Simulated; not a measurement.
# Foreign atoms in Si₃N₄: formation energies and levels

Foreign atoms in Si₃N₄ (P6₃/m): As on a Si site (As_Si); Ca on a Si site (Ca_Si); P on a Si site (P_Si); Sr on a Si site (Sr_Si); Nb on a Si site (Nb_Si); Bi on a Si site (Bi_Si). All were run with PBEsol. Each line is the lowest formation energy of one defect, its slope the charge, its dots the transition levels. Chemical potentials are those of the pure elements.

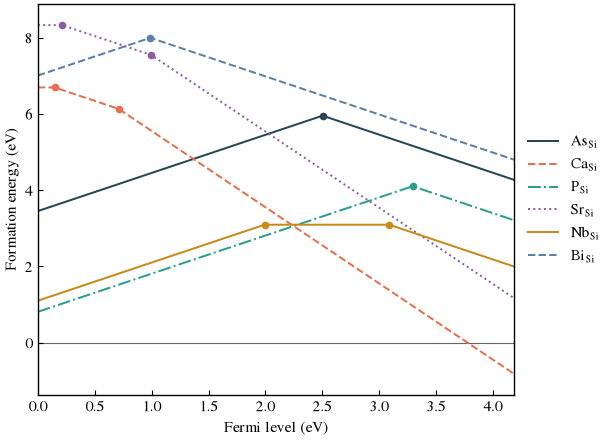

Ca_Si and Sr_Si are acceptors with their level in the gap; Ca_Si has the shallowest, 0.15 eV above the valence edge. As_Si, P_Si, Nb_Si and Bi_Si can act either way, depending on the Fermi level.

| defect | charge states | transition levels above the valence edge (eV) |
| --- | --- | --- |
| As_Si | +1 to −1 | +1/−1 at 2.50 |
| Ca_Si | 0 to −2 | 0/−1 at 0.15 and −1/−2 at 0.71 |
| P_Si | +1 to −1 | +1/−1 at 3.29 |
| Sr_Si | 0 to −2 | 0/−1 at 0.21 and −1/−2 at 1.00 |
| Nb_Si | +1 to −1 | +1/0 at 1.99 and 0/−1 at 3.09 |
| Bi_Si | +1 to −1 | +1/−1 at 0.99 |

Charged states carry finite-size corrections of up to 0.67 eV. Levels within about 0.2 eV of a band edge can't be told from shallow ones in a cell of 126 atoms. The gap of 4.19 eV is that of PBEsol, which is as a rule too small; with a hybrid functional levels can move by an eV or more too. Compounds of the foreign elements can set lower chemical potentials, which raises each defect's energy by an amount of its own and leaves its levels alone; so compare slopes and levels rather than heights.

Unless a measurement is named, the values are calculated.

Wall times in the study that this comes from, which may hold more runs than are used here, on shared hosts:

| run | level | formula | atoms | charge | k-mesh | cutoff | hardware | runs | wall time |
| --- | --- | --- | --- | --- | --- | --- | --- | --- | --- |
| relaxation of atoms | PBEsol | various | 42 to 126 | -2 to +1 | 1×1×1 to 1×1×3 | 420 eV | 4 threads of Arm Neoverse V1 | 9 | 12 s to 9.9 min each |
| relaxation of atoms | PBEsol, spin-polarised | Si53AsN72; SrSi53N72; NbSi53N72 | 126 | -1 to +1 | 1×1×1 | 420 eV | 4 threads of Arm Neoverse V1 | 7 | 7.1 to 23 min each |
| SCF and bands | PBEsol | Si3N4 | 14 | 0 | 4×4×9 | 420 eV | 4 threads of Arm Neoverse V1 | 6 | 12 to 14 s each |
| SCF, from a saved state | PBEsol | Si53AsN72; SrSi53N72; NbSi53N72 | 126 | -2 to +1 | 2×2×2 | 420 eV | 4 threads of Arm Neoverse V1 | 10 | 3.4 to 6.6 min each |
| SCF, from a saved state | PBEsol, spin-polarised | Si53AsN72; NbSi53N72 | 126 | 0 | 2×2×2 | 420 eV | 4 threads of Arm Neoverse V1 | 5 | 9.1 to 9.6 min each |
| SCF and fields at the nuclei, from a saved state | PBEsol, spin-polarised | Si53AsN72; SrSi53N72; NbSi53N72 | 126 | -1 to +1 | 2×2×2 | 420 eV | 4 threads of Arm Neoverse V1 | 7 | 7.6 to 11 min each |
| SCF | PBEsol | Si3N4 | 42 | 0 | 2×2×6 | 420 eV | 4 threads of Arm Neoverse V1 | 3 | 17 to 19 s each |
| place-levels (post-processing) | PBEsol | Si53AsN72; SrSi53N72; NbSi53N72 | 126 | 0 | – | – | 4 threads of Arm Neoverse V1 | 3 | 0.51 to 1.1 s each |
| relaxation of atoms | PBEsol | CaSi53N72; Si3N4; Si53BiN72 | 42 to 126 | -2 to +1 | 1×1×1 to 1×1×3 | 420 eV | 4 threads of Intel Xeon Platinum 8259CL at 2.50GHz (Skylake/Cascade Lake) | 6 | 14 s to 11 min each |
| relaxation of atoms | PBEsol, spin-polarised | CaSi53N72; Si53BiN72 | 126 | -1 to +1 | 1×1×1 | 420 eV | 4 threads of Intel Xeon Platinum 8259CL at 2.50GHz (Skylake/Cascade Lake) | 6 | 7.3 to 29 min each |
| SCF and bands | PBEsol | Si3N4 | 14 | 0 | 4×4×9 | 420 eV | 4 threads of Intel Xeon Platinum 8259CL at 2.50GHz (Skylake/Cascade Lake) | 4 | 15 to 19 s each |
| SCF, from a saved state | PBEsol | CaSi53N72; Si53BiN72 | 126 | -2 to +1 | 2×2×2 | 420 eV | 4 threads of Intel Xeon Platinum 8259CL at 2.50GHz (Skylake/Cascade Lake) | 8 | 3.2 to 5.3 min each |
| SCF and fields at the nuclei, from a saved state | PBEsol, spin-polarised | CaSi53N72; Si53BiN72 | 126 | -1 to +1 | 2×2×2 | 420 eV | 4 threads of Intel Xeon Platinum 8259CL at 2.50GHz (Skylake/Cascade Lake) | 6 | 6.8 to 12 min each |
| SCF | PBEsol | Si3N4 | 42 | 0 | 2×2×6 | 420 eV | 4 threads of Intel Xeon Platinum 8259CL at 2.50GHz (Skylake/Cascade Lake) | 2 | 20 to 22 s each |
| place-levels (post-processing) | PBEsol | CaSi53N72; Si53BiN72 | 126 | 0 | – | – | 4 threads of Intel Xeon Platinum 8259CL at 2.50GHz (Skylake/Cascade Lake) | 2 | 1.6 to 1.8 s each |
| relaxation of atoms | PBEsol | Si53PN72; Si3N4 | 42 to 126 | -1 to +1 | 1×1×1 to 1×1×3 | 420 eV | 8 threads of Arm Neoverse V2 | 3 | 7.4 s to 4.4 min each |
| relaxation of atoms | PBEsol, spin-polarised | Si53PN72 | 126 | 0 | 1×1×1 | 420 eV | 8 threads of Arm Neoverse V2 | 1 | 8.5 min |
| SCF and bands | PBEsol | Si3N4 | 14 | 0 | 4×4×9 | 420 eV | 8 threads of Arm Neoverse V2 | 2 | 7.4 to 7.5 s each |
| SCF, from a saved state | PBEsol | Si53PN72 | 126 | -1 to +1 | 2×2×2 | 420 eV | 8 threads of Arm Neoverse V2 | 2 | 2 to 2.1 min each |
| SCF, from a saved state | PBEsol, spin-polarised | Si53PN72 | 126 | 0 | 2×2×2 | 420 eV | 8 threads of Arm Neoverse V2 | 2 | 5.2 to 5.3 min each |
| SCF and fields at the nuclei, from a saved state | PBEsol, spin-polarised | Si53PN72 | 126 | 0 | 2×2×2 | 420 eV | 8 threads of Arm Neoverse V2 | 1 | 4.7 min |
| SCF | PBEsol | Si3N4 | 42 | 0 | 2×2×6 | 420 eV | 8 threads of Arm Neoverse V2 | 1 | 11 s |
| place-levels (post-processing) | PBEsol | Si53PN72 | 126 | 0 | – | – | 8 threads of Arm Neoverse V2 | 1 | 0.43 s |
| SCF, from a saved state | PBEsol, spin-polarised | Si53BiN72 | 126 | 0 | 2×2×2 | 420 eV | 4 threads of Intel Xeon Platinum 8259CL at 2.50GHz (Skylake/Cascade Lake) | 3 | 7.2 to 8.1 min each |

Each time is that of one step. Some steps read the files of earlier runs, which need not all be listed here.
